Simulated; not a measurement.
# HSE06 against PBE: Kohn-Sham gap in amorphous TiO2

Calculated with an electronic-structure code: Kohn-Sham DFT, HSE06, PAW (set soft_2), plane waves; cutoff 420 eV, Γ point, fermi-dirac smearing of 0.025 eV. The atoms of each member were relaxed first with PBE on the 1×1×1 mesh. First member, as built: 84 atoms (28 Ti, 56 O) placed at random at 3.05 g/cm³, melted at 5000 K for 10 ps at fixed volume with the Morse and Coulomb pair potential with partial charges (Pedone, Malavasi, Menziani, Cormack and Segre, J. Phys. Chem. B 110, 11780 (2006)). Quenched from 5000 K to 300 K at 50 K/ps and fixed volume, held 5 ps, then minimised at fixed cell. Last member, as built: 84 atoms (28 Ti, 56 O) placed at random at 3.66 g/cm³, melted at 5000 K for 10 ps at fixed volume with the Morse and Coulomb pair potential with partial charges (Pedone, Malavasi, Menziani, Cormack and Segre, J. Phys. Chem. B 110, 11780 (2006)). Quenched from 5000 K to 300 K at 50 K/ps and fixed volume, held 5 ps, then minimised at fixed cell. Each member is solved with PBE and with HSE06 on the same k-mesh and geometry; rows are sorted by gap, not by place in the series. The gap is that between the highest filled and the lowest empty Kohn-Sham level on the run's k-points.

```
gap with PBE (eV)  gap with HSE06 (eV)  density (g/cm³)  formula
            2.592                4.072             3.55  Ti28O56
            2.682                4.245            3.656  Ti28O56
            2.769                4.271            3.443  Ti28O56
            2.793                    ?                ?        ?
            2.847                4.386            3.337  Ti28O56
            2.920                4.475            3.053  Ti28O56
```

**Question.** Fit a straight line to the rows given and interpolate to the withheld row.

Worked fit:

Take u as the gap with PBE and v as that with HSE06.

| u (eV) | v (eV) |
| --- | --- |
| 2.5917 | 4.0723 |
| 2.6819 | 4.2451 |
| 2.769 | 4.2714 |
| 2.8468 | 4.3862 |
| 2.9196 | 4.4751 |

With n = 5: mean u = 2.7618, mean v = 4.29002, Σ(u − ū)² = 0.067496, Σ(u − ū)(v − v̄) = 0.077870. Slope b = 0.077870 / 0.067496 = 1.1537; intercept a = v̄ − b ū = 1.1037.

At u = 2.793, v = a + b u.

Prediction at 2.793: 4.326 eV. The run gave 4.304 eV, so the fit is high by 0.022 eV (0.51 % of the value).

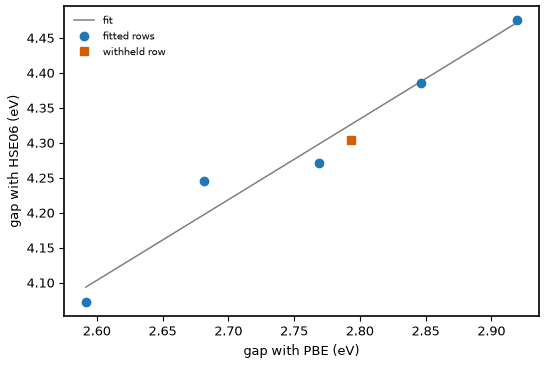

The fit, the rows that it rests on and the withheld row.

The slope is 1.15; over all rows the hybrid's shift lies between 1.48 and 1.56 eV. Among the rows given, the largest miss of the fit is at 2.682, by 0.047 eV (12 % of the range of the table).

Limits: One quenched sample a member. Some members were run in more than one task; one is shown. The mesh needn't hold the band edges. In these disordered cells defect or tail levels can set the gap, so it needn't be a band gap.

Measured cost of this study's runs, whether or not they are used above (TiO2, 84 atoms), on shared hosts:

| run | level | k-mesh | cutoff | hardware | runs | wall time |
| --- | --- | --- | --- | --- | --- | --- |
| SCF | PBE | 1×1×1 | 420 eV | 4 threads of Arm Neoverse V1 | 5 | 15 to 19 s each |
| relaxation of atoms | PBE | 1×1×1 | 420 eV | 4 threads of Arm Neoverse V1 | 5 | 2.6 to 3.3 min each |
| SCF and DOS | PBE | 1×1×1 to 2×2×2 | 420 eV | 4 threads of Arm Neoverse V1 | 10 | 24 s to 4.2 min each |
| SCF and DOS | HSE06 | 1×1×1 | 420 eV | 4 threads of Arm Neoverse V1 | 5 | 7.4 to 8.8 min each |
| SCF and DOS | r2SCAN | 1×1×1 | 500 eV | 4 threads of Arm Neoverse V1 | 5 | 52 to 60 s each |
| SCF and DOS | PBEsol | 1×1×1 | 420 eV | 4 threads of Arm Neoverse V1 | 5 | 24 to 26 s each |
| SCF | PBE | 1×1×1 | 420 eV | 4 threads of Intel Xeon at 2.80GHz (Skylake/Cascade Lake) | 1 | 9.9 s |
| relaxation of atoms | PBE | 1×1×1 | 420 eV | 4 threads of Intel Xeon at 2.80GHz (Skylake/Cascade Lake) | 1 | 1.7 min |
| SCF and DOS | PBE | 1×1×1 to 2×2×2 | 420 eV | 4 threads of Intel Xeon at 2.80GHz (Skylake/Cascade Lake) | 2 | 13 s to 2 min each |
| SCF and DOS | HSE06 | 1×1×1 | 420 eV | 4 threads of Intel Xeon at 2.80GHz (Skylake/Cascade Lake) | 1 | 4.5 min |
| SCF and DOS | r2SCAN | 1×1×1 | 500 eV | 4 threads of Intel Xeon at 2.80GHz (Skylake/Cascade Lake) | 1 | 35 s |
| SCF and DOS | PBEsol | 1×1×1 | 420 eV | 4 threads of Intel Xeon at 2.80GHz (Skylake/Cascade Lake) | 1 | 13 s |
| SCF | PBE | 1×1×1 | 420 eV | 4 threads of AMD EPYC 7B13 (Zen 3) | 1 | 14 s |
| relaxation of atoms | PBE | 1×1×1 | 420 eV | 4 threads of AMD EPYC 7B13 (Zen 3) | 1 | 2.5 min |
| SCF and DOS | PBE | 1×1×1 to 2×2×2 | 420 eV | 4 threads of AMD EPYC 7B13 (Zen 3) | 2 | 18 s to 2.6 min each |
| SCF and DOS | HSE06 | 1×1×1 | 420 eV | 4 threads of AMD EPYC 7B13 (Zen 3) | 1 | 6.1 min |
| SCF and DOS | r2SCAN | 1×1×1 | 500 eV | 4 threads of AMD EPYC 7B13 (Zen 3) | 1 | 42 s |
| SCF and DOS | PBEsol | 1×1×1 | 420 eV | 4 threads of AMD EPYC 7B13 (Zen 3) | 1 | 20 s |
| SCF | PBE | 1×1×1 | 420 eV | 4 threads of Arm Neoverse V2 | 1 | 13 s |
| relaxation of atoms | PBE | 1×1×1 | 420 eV | 4 threads of Arm Neoverse V2 | 1 | 2.4 min |
| SCF and DOS | PBE | 1×1×1 to 2×2×2 | 420 eV | 4 threads of Arm Neoverse V2 | 2 | 20 s to 3 min each |
| SCF and DOS | HSE06 | 1×1×1 | 420 eV | 4 threads of Arm Neoverse V2 | 1 | 6.3 min |
| SCF and DOS | r2SCAN | 1×1×1 | 500 eV | 4 threads of Arm Neoverse V2 | 1 | 49 s |
| SCF and DOS | PBEsol | 1×1×1 | 420 eV | 4 threads of Arm Neoverse V2 | 1 | 20 s |

[Logs are printed without paths, hosts, clocks, repeated set-up lines and the standing remarks that a program may print on its own settings, such as how far it seeks lower states.]

[Hosts, paths, dates, database ids (printed as entryN), source tags and the programs' standing remarks are cut or masked in the printed files.]
